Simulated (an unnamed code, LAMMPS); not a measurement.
**Relaxing glassy 81GeO2-15Li2O-4Gd2O3 (mol %) (83 atoms)**

Wanted: the relaxed structure of glassy 81GeO2-15Li2O-4Gd2O3 (mol %) (83 atoms) and its electronic structure.

Method: Kohn-Sham DFT, PBE, PAW (set soft_2), plane waves, in the unnamed code.

### Step 1. Set-up

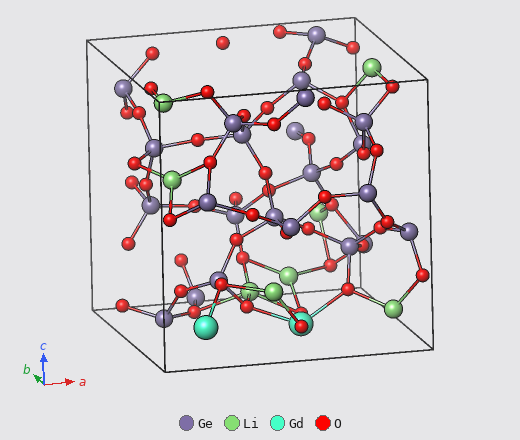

The cell as given, slightly off an axis (germanium purple, lithium green, gadolinium teal, oxygen red). Bonds to atoms that aren't drawn are left out. Some periodic images of atoms are drawn too.

The cell holds 83 atoms: 22 Ge, 8 Li, 2 Gd and 51 O. Cell: a = 10.565 Å, b = 10.565 Å, c = 10.565 Å, α = 90.0°, β = 90.0°, γ = 90.0°. 83 atoms (22 Ge, 8 Li, 2 Gd, 51 O) placed at random at 3.86 g/cm³, melted at 4000 K for 10 ps at fixed volume with the Morse and Coulomb pair potential with partial charges (Pedone, Malavasi, Menziani, Cormack and Segre, J. Phys. Chem. B 110, 11780 (2006)). Quenched from 4000 K to 300 K at 10 K/ps and fixed volume, held 10 ps at zero pressure.

What the set-up can't give: The quench rate of 10 K/ps is many orders above laboratory rates, so the cell is likely richer in defects and strain than a real sample. The network of bonds at the start is that of the classical potential that made the cell. Without a Hubbard term or exact exchange, open shells on Gd are likely too delocalised. The Brillouin zone is sampled at Γ only, in a cell whose shortest periodic width is 11 Å. No spin–orbit coupling is included, so levels derived from the heavy atoms are approximate.

### Step 2. How the cell was made

A classical potential supplies the starting structure, since it reaches far longer times than DFT.

This step: classical MD, Morse and Coulomb pair potential with partial charges (Pedone, Malavasi, Menziani, Cormack and Segre, J. Phys. Chem. B 110, 11780 (2006)) (LAMMPS 22 Jul 2025 - Update 4).

Contents of in.lmp:

```
# melt-quench of Ge22Li8Gd2O51
units metal
atom_style charge
boundary p p p
region box block 0 10.6185 0 10.6185 0 10.6185
create_box 4 box
mass 1 72.6300   # Ge
mass 2 6.9400   # Li
mass 3 157.2500   # Gd
mass 4 15.9990   # O
create_atoms 1 random 22 587095 NULL overlap 1.5 maxtry 2000
create_atoms 2 random 8 587102 NULL overlap 1.5 maxtry 2000
create_atoms 3 random 2 587109 NULL overlap 1.5 maxtry 2000
create_atoms 4 random 51 587116 NULL overlap 1.5 maxtry 2000
pair_style hybrid/overlay pedone 5.5 coul/long 8.0
pair_coeff * * coul/long
pair_coeff 1 4 pedone 0.158118 2.294230 2.261313 5   # Ge-O
pair_coeff 2 4 pedone 0.001114 3.429506 2.681360 1   # Li-O
pair_coeff 3 4 pedone 0.000132 2.013000 4.351589 3   # Gd-O
pair_coeff 4 4 pedone 0.042395 1.379316 3.618701 22   # O-O
set type 1 charge 2.4
set type 2 charge 0.6
set type 3 charge 1.8
set type 4 charge -1.2
kspace_style pppm 1.0e-4
neigh_modify delay 0 every 1 check yes
thermo_style custom step time temp pe press density
thermo_modify norm yes
timestep 0.002
thermo 100
min_style cg
minimize 1e-4 1e-4 200 2000
reset_timestep 0
velocity all create 4000 587096 mom yes dist gaussian
# [... 11 lines left out ...]
fix md all nvt temp 4000 300 0.2
run 185000 post no
unfix md
thermo 1666
fix md all npt temp 300 300 0.2 iso 0 0 2
run 5000 post no
unfix md
write_dump all custom glass.dump id type xs ys zs modify sort id
```

The run is started by

```bash
$ lmp -in in.lmp -log none -nocite
```

Numbers of over 12 decimals in the logs are rounded to 6 here.

Output:

```text
LAMMPS (22 Jul 2025 - Update 4)
Created orthogonal box = (0 0 0) to (10.6185 10.6185 10.6185)
Created 22 atoms
Created 8 atoms
Created 2 atoms
Created 51 atoms
PPPM initialization ...
  G vector (1/distance) = 0.38482259
  grid = 12 12 12
  estimated relative force accuracy = 5.086397e-05
   Step          Time           Temp          PotEng         Press         Density
         0   0              0             -3.3902045      515215.03      3.8610204
        97   0.194          0             -14.241656     -3726.5591      3.8610204
97 steps with 83 atoms
Minimization stats:
  Stopping criterion = energy tolerance
[... 17 lines left out ...]
[... 1 line left out ...]
5000 steps with 83 atoms
   Step          Time           Temp          PotEng         Press         Density
[... 12 lines left out ...]
185000 steps with 83 atoms
   Step          Time           Temp          PotEng         Press         Density
[... 1 line left out ...]
    191590   383.18         317.98108     -14.344261      679.26507      3.7890672
    193256   386.512        279.37979     -14.347305     -2903.0757      3.8260349
    194922   389.844        271.79708     -14.359431     -8022.4319      3.8611132
    196000   392            330.27955     -14.350969      11299.623      3.9198936
5000 steps with 83 atoms
```

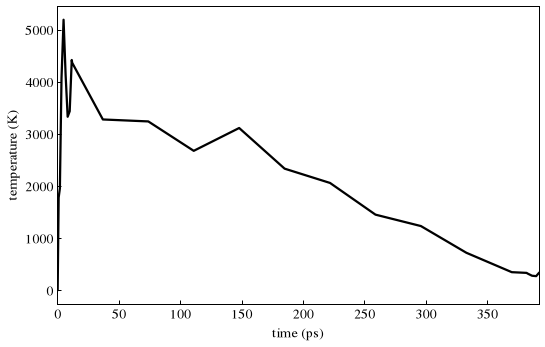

Temperature against time.

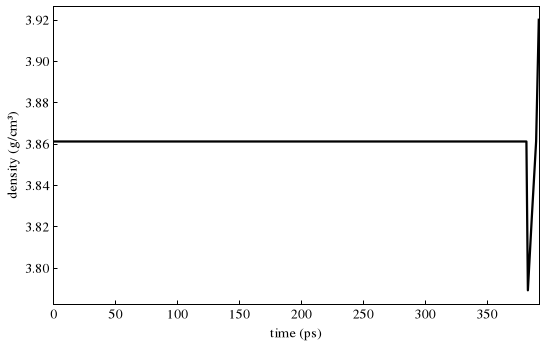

Density against time.

### Step 3. Single point at the start

A single point comes first, to see the forces before anything moves.

Contents of input.yaml:

```yaml
crystal:
  lattice:
    - [10.56507, 0.0, 0.0]
    - [0.0, 10.56507, 0.0]
    - [0.0, 0.0, 10.56507]
  atoms:
    - { symbol: Ge, position: [0.13832, 0.60724, 0.67914] }
    - { symbol: Ge, position: [0.81497, 0.20861, 0.81014] }
    - { symbol: Ge, position: [0.93644, 0.70582, 0.23421] }
    - { symbol: Ge, position: [0.87196, 0.4535, 0.66763] }
    - { symbol: Ge, position: [0.80553, 0.41044, 0.30378] }
    - { symbol: Ge, position: [0.19098, 0.07261, 0.59653] }
    - { symbol: Ge, position: [0.33783, 0.82089, 0.05943] }
    - { symbol: Ge, position: [0.74838, 0.70592, 0.51354] }
    - { symbol: Ge, position: [0.52231, 0.38812, 0.44153] }
    - { symbol: Ge, position: [0.96136, 0.15991, 0.40302] }
    - { symbol: Ge, position: [0.48359, 0.79064, 0.35971] }
    - { symbol: Ge, position: [0.54993, 0.0194, 0.96609] }
    - { symbol: Ge, position: [0.68842, 0.59218, 0.88642] }
    - { symbol: Ge, position: [0.3285, 0.20464, 0.84768] }
    - { symbol: Ge, position: [0.17142, 0.79587, 0.42114] }
    - { symbol: Ge, position: [0.50017, 0.0748, 0.47845] }
    - { symbol: Ge, position: [0.81954, 0.86309, 0.98129] }
    - { symbol: Ge, position: [0.15073, 0.56719, 0.05591] }
    - { symbol: Ge, position: [0.43172, 0.47596, 0.73532] }
    - { symbol: Ge, position: [0.30629, 0.37577, 0.22779] }
    - { symbol: Ge, position: [0.76896, 8.0e-05, 0.59911] }
    - { symbol: Ge, position: [0.1018, 0.88239, 0.83984] }
    - { symbol: Li, position: [0.90875, 0.20363, 0.11118] }
    - { symbol: Li, position: [0.43094, 0.07653, 0.24389] }
    - { symbol: Li, position: [0.91219, 0.44482, 0.94935] }
    - { symbol: Li, position: [0.12989, 0.33213, 0.62463] }
    - { symbol: Li, position: [0.8329, 0.93751, 0.30629] }
    - { symbol: Li, position: [0.0952, 0.30195, 0.91971] }
    - { symbol: Li, position: [0.65361, 0.70208, 0.14] }
    - { symbol: Li, position: [0.47362, 0.57294, 0.12791] }
    - { symbol: Gd, position: [0.59635, 0.32647, 0.05462], spin: -7.0 }
    - { symbol: Gd, position: [0.17352, 0.06793, 0.1358], spin: 7.0 }
    - { symbol: O, position: [0.50128, 0.42128, 0.59907] }
    - { symbol: O, position: [0.31412, 0.92432, 0.17621] }
    - { symbol: O, position: [0.07927, 0.77434, 0.29151] }
    - { symbol: O, position: [0.77327, 0.83006, 0.60906] }
    - { symbol: O, position: [0.83444, 0.75578, 0.37732] }
    - { symbol: O, position: [0.3888, 0.42445, 0.36116] }
    - { symbol: O, position: [0.55215, 0.56748, 0.80254] }
    - { symbol: O, position: [0.21545, 0.89281, 0.95743] }
    - { symbol: O, position: [0.35336, 0.05569, 0.54099] }
    - { symbol: O, position: [0.11695, 0.72778, 0.7833] }
    - { symbol: O, position: [0.85369, 0.05509, 0.47236] }
    - { symbol: O, position: [0.81397, 0.50404, 0.81556] }
    - { symbol: O, position: [0.52802, 0.94628, 0.38134] }
    - { symbol: O, position: [0.40708, 0.3516, 0.83545] }
    - { symbol: O, position: [0.7184, 0.99327, 0.9723] }
    - { symbol: O, position: [0.96589, 0.9064, 0.91272] }
    - { symbol: O, position: [0.4735, 0.87528, 0.97906] }
    - { symbol: O, position: [0.52331, 0.22055, 0.42289] }
    - { symbol: O, position: [0.53922, 0.10691, 0.09997] }
    - { symbol: O, position: [0.83612, 0.29965, 0.67166] }
    - { symbol: O, position: [0.4936, 0.73747, 0.21265] }
    - { symbol: O, position: [0.68017, 0.2488, 0.88109] }
    - { symbol: O, position: [0.88945, 0.546, 0.26982] }
    - { symbol: O, position: [0.23705, 0.19635, 0.71218] }
    - { symbol: O, position: [0.23067, 0.19113, 0.97485] }
    - { symbol: O, position: [0.80527, 0.56903, 0.57331] }
    - { symbol: O, position: [0.18934, 0.46549, 0.17771] }
    - { symbol: O, position: [0.58886, 0.70949, 0.46115] }
    - { symbol: O, position: [0.65533, 0.54334, 0.03765] }
    - { symbol: O, position: [0.14035, 0.98204, 0.72434] }
    - { symbol: O, position: [0.27456, 0.21876, 0.2524] }
    - { symbol: O, position: [0.6624, 0.44608, 0.37428] }
    - { symbol: O, position: [0.28945, 0.66476, 0.04655] }
    - { symbol: O, position: [0.41645, 0.40294, 0.116] }
    - { symbol: O, position: [0.93181, 0.23682, 0.92531] }
    - { symbol: O, position: [0.03198, 0.48524, 0.65908] }
    - { symbol: O, position: [0.12434, 0.6803, 0.52854] }
    - { symbol: O, position: [0.74152, 0.73916, 0.90998] }
    - { symbol: O, position: [0.89403, 0.30599, 0.39104] }
    - { symbol: O, position: [0.02149, 0.65933, 0.09374] }
    - { symbol: O, position: [0.1412, 0.94076, 0.4755] }
    - { symbol: O, position: [0.32982, 0.77428, 0.41006] }
    - { symbol: O, position: [0.28684, 0.55276, 0.70971] }
    - { symbol: O, position: [0.7729, 0.32262, 0.16852] }
    - { symbol: O, position: [0.82357, 0.06857, 0.73666] }
    - { symbol: O, position: [0.62195, 0.04966, 0.58636] }
    - { symbol: O, position: [0.84027, 0.81775, 0.13737] }
    - { symbol: O, position: [0.45163, 0.09716, 0.85848] }
    - { symbol: O, position: [0.07726, 0.17723, 0.51704] }
    - { symbol: O, position: [0.09826, 0.48016, 0.93289] }
    - { symbol: O, position: [0.99137, 0.09467, 0.25422] }
magnetization:
  spin_polarized: true
kpoints:
  mp_grid: { grid: [1, 1, 1] }
hamiltonian:
  xc: pbe
scf:
  occupations: { method: gaussian, width: 0.025 }
output:
  forces: true
  stress: true
  populations: true
  dos:
    method: { smearing: { sigma: 0.1 } }
    de: 0.1
    projected: { site_lists: { Gd: [Gd], Ge: [Ge], Li: [Li], O: [O] } }
  eigenvalues: true
```

The run is started by

```bash
$ dft run input.yaml --threads 4 --pin off --max-ram 8192MiB --backend cpu --events-out ev --progress --plain --runs-dir out
```

Output:

```text
Gd: projections on atomic orbitals take those of the free atom [Kr 4d10] 4f7 5s2 5p6 5d1 6s2, of charge +0.00 (hamiltonian.pseudopotentials.projection_atoms); the dataset's partial waves leave at most 2.5e-4 of an orbital's norm unspanned inside its sphere
Engine: dft, aarch64-unknown-linux-gnu
Pseudopotentials: kind: paw
Pseudopotential: Ge, paw, valence charge 14, recommended cutoff 420 eV (normal), Ge.paw
Pseudopotential: Li, paw, valence charge 3, recommended cutoff 420 eV (normal), Li.paw
Pseudopotential: Gd, paw, valence charge 18, recommended cutoff 420 eV (normal), Gd.paw
Pseudopotential: O, paw, valence charge 6, recommended cutoff 420 eV (normal), O.paw
Functional definition: PBE
  parameter kappa = 0.804
  parameter beta = 0.066725
  exchange = pbe_x(kappa = kappa, mu = beta*pi^2/3)
  correlation = pbe_c(beta = beta)
Crystal: 83 atoms, lattice volume = 1179.281 Å³
Basis set: ecut = 420 eV, 22983 PW (Γ), exchange–correlation on 144×144×144 points (8 copies of the dense FFT grid, shifted against one another)
Bands: 427, of which v1, the nominal top of the filled ones, is band 337 counted from 1 (336 counted from 0)
Symmetry: 1 space group operations
Space group: P1 (ITA 1), of the structure as read, at distance tolerance 1.1e-4 Å
Magnetic group: BNS 1.1 (UNI 1), of the structure as read, at distance tolerance 1.1e-4 Å
k-points: 1
Non-local potential: Ge, projectors of the file, l = 0: 2, l = 1: 2, l = 2: 3, l = 3: 1
Non-local potential: Li, projectors of the file, l = 0: 3, l = 1: 2, l = 2: 1
Non-local potential: Gd, projectors of the file, l = 0: 3, l = 1: 2, l = 2: 2, l = 3: 3
Non-local potential: O, projectors of the file, l = 0: 2, l = 1: 2, l = 2: 1
PAW form: soft (Blöchl's): semilocal exchange-correlation on the pseudo side does not see the compensation charge
PAW one-centre angular grid: Ge, 590 points (default); XC on 64 Gauss nodes
PAW one-centre angular grid: Li, 110 points (default); XC on 64 Gauss nodes
PAW one-centre angular grid: Gd, 590 points (default); XC on 64 Gauss nodes
PAW one-centre angular grid: O, 110 points (default); XC on 64 Gauss nodes
Initial density: superposition of atomic densities (chi_scale 0.1, normalization cell, long waves kept (reshape's long-wave potential 0.81 eV rms))
Starting moments: Σ|m| = 14 μB on 2 of 83 sites
Starting magnetic order: compensated ferrimagnet; no operation exchanges its spin sublattices
Initial wavefunctions: pseudopotential atomic-orbital guess
Functional: x = pbe(κ = 0.804, μ = 0.219515), c = pbe(β = 0.066725)
SCF iter   1: F=—  HF=-143870.563831 eV  |F-HF|=—  |Δ(HF+E_count)|=         —  Δρ=1.63e-1 (↑1.63e-1 ↓1.63e-1)  dr2=1.83e3  dr2_m=5.55e1  M=0.090 μB ∫|m|=1.831 μB  β_m=0.02  ethr=3.10e-3  ⟨swp⟩=6.0  Hψ=3081  notcnv=0  defer=57
Mixer restart at iter 1: flushing history
preconditioner: auto → Resta (q_TF=auto, 2.485 Å⁻¹)  ε∞=2.8  [insulator: Δε(μ)=0.049 eV  Ē_g=20.341 eV  σ=0.025 eV  W_gap=0.83  n_scr=304 (ndim 8)  ℏωp=27.7 eV  f_vac=0.106  D(μ)=26.93/eV (n_scr^D=170)  ε∞_Penn≈2.8]
spin=Collinear: Resta preconditioning applied to the charge; magnetization (m = ρ↑ − ρ↓) channel mixes plain (no charge-response kernel on spin).
SCF iter   2: F=—  HF=-143819.483471 eV  |F-HF|=—  |Δ(HF+E_count)|=    5.11e1  Δρ=1.54e-1 (↑1.54e-1 ↓1.54e-1)  dr2=1.60e3  dr2_m=5.26e1  M=0.023 μB ∫|m|=1.401 μB  β_m=0.02  ethr=3.10e-3  ⟨swp⟩=2.0  Hψ=1648  notcnv=0  defer=166
Mixer restart at iter 2: flushing history
SCF iter   3: F=—  HF=-143774.989529 eV  |F-HF|=—  |Δ(HF+E_count)|=    4.45e1  Δρ=1.46e-1 (↑1.46e-1 ↓1.46e-1)  dr2=1.41e3  dr2_m=4.94e1  M=-0.042 μB ∫|m|=1.171 μB  β_m=0.03  ethr=3.10e-3  ⟨swp⟩=2.0  Hψ=1480  notcnv=0  defer=166
Mixer restart at iter 3: flushing history
[...]
SCF iter  17: F=—  HF=-143739.726843 eV  |F-HF|=—  |Δ(HF+E_count)|=   1.39e-4  Δρ=2.66e-5 (↑2.66e-5 ↓2.59e-5)  dr2=3.37e-5  dr2_m=4.24e-8  M=0.000 μB ∫|m|=14.051 μB  β_m=0.69  ethr=3.31e-8  ⟨swp⟩=2.0  Hψ=1350  notcnv=0  defer=163
SCF iter  18: F=—  HF=-143739.728262 eV  |F-HF|=—  |Δ(HF+E_count)|=   1.42e-3  Δρ=1.05e-5 (↑1.04e-5 ↓1.05e-5)  dr2=5.57e-6  dr2_m=7.92e-9  M=0.000 μB ∫|m|=14.051 μB  β_m=0.73  ethr=5.00e-9  ⟨swp⟩=2.0  Hψ=1446  notcnv=0  defer=163
SCF iter  19: F=—  HF=-143739.728264 eV  |F-HF|=—  |Δ(HF+E_count)|=   1.92e-6  Δρ=5.97e-6 (↑5.97e-6 ↓5.62e-6)  dr2=1.79e-6  dr2_m=2.66e-9  M=0.000 μB ∫|m|=14.051 μB  β_m=0.85  ethr=8.27e-10  ⟨swp⟩=2.0  Hψ=1350  notcnv=0  defer=163
SCF iter  20: F=—  HF=-143739.728265 eV  |F-HF|=—  |Δ(HF+E_count)|=   1.01e-6  Δρ=4.22e-6 (↑4.22e-6 ↓4.13e-6)  dr2=7.65e-7  dr2_m=3.07e-10  M=0.000 μB ∫|m|=14.051 μB  β_m=0.68  ethr=2.66e-10  ⟨swp⟩=2.0  Hψ=1350  notcnv=0  defer=163
SCF iter  21: F=-143739.728264 eV  HF=-143739.728264 eV  |F-HF|=7.65e-8  |Δ(HF+E_count)|=   2.52e-7  Δρ=1.33e-6 (↑1.24e-6 ↓1.33e-6)  dr2=8.08e-8  dr2_m=2.26e-10  M=0.000 μB ∫|m|=14.051 μB  ethr=1.48e-11  ⟨swp⟩=12.0  Hψ=4825  notcnv=0
SCF 1 converged in 21 iterations: F = -143739.728264 eV  dr2 = 8.08e-8
[...]
SCF converged after 21 iterations
Magnetization: 0.0000 μB (337.0000 up, 337.0000 down)
Absolute magnetization: 14.0529 μB (∫|ρ↑−ρ↓|, with the PAW one-centre terms)
Spin contamination: 7.0147 ħ² per cell (⟨S²⟩ above its minimum at these occupations)
Per-site moments (μB) at R_I (Å): [(5.434303196135369e-6, 0.700500), (-4.2564245646072535e-5, 0.686592), (-3.6248493293780174e-6, 0.734163), (-1.4977217182745316e-5, 0.688669), (-0.000163796, [...]
Free energy (F): -143739.728264 eV
Harris-Foulkes:  -143739.728264 eV  (|F-HF|=7.65e-8)
Internal energy: -143739.728264 eV  (E = F + TS)
E sigma→0 (E₀):  -143739.728264 eV
Fermi energy:    5.335884 eV
--- Per-component energies (eV) ---
  E_band       = -6390.446255
  E_kinetic    = 12437.195632
  E_local      = -96771.790166  (includes V_loc(G=0)·N_el)
  E_nonlocal   = 12166.669497
  E_hartree    = 40942.014360
  E_xc         = -5953.277770
  E_vxc        = -6813.626090  (∫ρ·V_xc dr)
  E_paw        = -65747.341050  (= ΣΔE_a)
  E_vpaw       = -9293.080245  (= ΣTr[D̂ρ^β])
  E_aug_tail   = 0.135647  (compensation charges beyond the density's cutoff)
  E_ewald      = -40813.334416
  E_smearing   = -0.000000  (= −TS)
  E_closure    = 0.000000  (closes the sum)
  Σ components = -143739.728264   (vs F -143739.728264, Δ=0.00e0)
--- Forces (eV/Å), atoms counted from 1 ---
  atom   1  Ge     0.32000400     3.08105924    -1.46605498
  atom   2  Ge     1.00240332     0.86375236     2.13233643
  atom   3  Ge     0.41463905    -1.00488953     1.13597254
  atom   4  Ge    -1.27300113     2.41904925     0.37157586
  atom   5  Ge     0.17541013     0.03643194    -1.67844793
  atom   6  Ge     0.71674622    -2.07921477    -1.98741507
  atom   7  Ge     0.21240619    -0.27587279    -1.97417138
  atom   8  Ge    -0.71006508     0.55465753    -3.59275495
  atom   9  Ge     0.40131353    -0.98587776     0.00448736
  atom  10  Ge     0.54094773    -1.13381938    -0.12520644
  atom  11  Ge    -0.72962570    -0.50488184     1.89198220
  atom  12  Ge    -0.16200641     0.31430385     0.67559592
  atom  13  Ge    -0.06741819    -1.84637907    -0.51720401
  atom  14  Ge     1.16494910    -0.64406938    -0.05252862
[...]
atom  82  O     -0.51570243    -1.27465658    -1.32456332
  atom  83  O     -0.30670626     0.11576987    -1.03366891
  max |Σ_I F_I| component: 6.02e-5 eV/Å
--- Stress (GPa, compression-positive) ---
        6.554039      -0.925676      -0.503552
       -0.925675       7.921231       0.672899
       -0.503553       0.672899       8.428681
  P = ⅓ Tr σ = 7.6347 GPa (76.347 kbar)
--- Band table (eV) ---
  k-point 0 ↑: bands = ["-40.5213", "-40.4016", "-40.0397", "-39.8047", [... 411 levels ...], "13.5815", "13.6577", "13.7231", "13.7749", "13.8062", "13.9261", "13.9408", "14.0290", "14.0588", "14.0951", "14.1722", "14.2064"]
  k-point 0 ↓: bands = ["-40.5213", "-40.4016", "-40.0398", "-39.8044", [... 411 levels ...], "13.5583", "13.6599", "13.7109", "13.7918", "13.8079", "13.9219", "13.9327", "14.0030", "14.0380", "14.0829", "14.1456", "14.1833"]
--- Löwdin populations: 83 sites ---
  site symbol       q [e]    m [muB]
     0     Ge     12.3667     0.0000
     1     Ge     12.4399    -0.0003
     2     Ge     12.4660    -0.0000
[...]
82      O      6.8267     0.0046
  spilling = 0.005206 (of n_electrons = 674.000000)
```

Wall time 57 s (4 threads of Arm Neoverse V2, shared host); peak memory 2.8 GiB.

The program notes that the stability of the SCF solution was not settled.

Read from the output:

```
free energy                                      : -143739.7283 eV
free energy per atom                             : -1731.8040 eV/atom
SCF cycles                                       : 21
pressure                                         : 7.635 GPa
r.m.s. force component                           : 1.225 eV/Å
longest force                                    : 4.107 eV/Å
Fermi energy                                     : 5.336 eV
gap (highest filled to lowest empty level) : 2.218 eV
absolute moment                                  : 14.05 μB
spilling of the projection                       : 0.005206
```

The r.m.s. force component of 1.2 eV/Å and the pressure of 7.6 GPa set the starting point.

Neighbours are counted within 2.23 Å (O-Ge), 2.52 Å (O-Li), 3.07 Å (O-Gd).

Length of the force by element and coordination:

| element | coordination | atoms | mean length of the force (eV/Å) | spread | least | most |
| --- | --- | --- | --- | --- | --- | --- |
| Gd | all | 2 | 1.10 | 0.529 | 0.569 | 1.63 |
| Ge | all | 22 | 2.11 | 0.905 | 0.762 | 3.70 |
| Ge | 4 | 20 | 2.10 | 0.922 | 0.762 | 3.70 |
| Ge | 5 | 2 | 2.27 | 0.696 | 1.57 | 2.96 |
| Li | all | 8 | 0.596 | 0.246 | 0.195 | 0.911 |
| Li | 3 | 5 | 0.557 | 0.257 | 0.195 | 0.903 |
| Li | 4 | 3 | 0.661 | 0.213 | 0.390 | 0.911 |
| O | all | 51 | 2.03 | 0.883 | 0.453 | 4.11 |
| O | 2 | 30 | 2.00 | 0.946 | 0.453 | 4.11 |
| O | 3 | 17 | 2.24 | 0.767 | 0.836 | 3.73 |
| O | 4 | 4 | 1.43 | 0.432 | 0.974 | 2.05 |

(Continued in part 2 of 3.)

[Logs are printed without paths, hosts, clocks, repeated set-up lines and the standing remarks that a program may print on its own settings, such as how far it seeks lower states.]

[Hosts, paths, dates, database ids (printed as entryN), source tags and the programs' standing remarks are cut or masked in the printed files.]
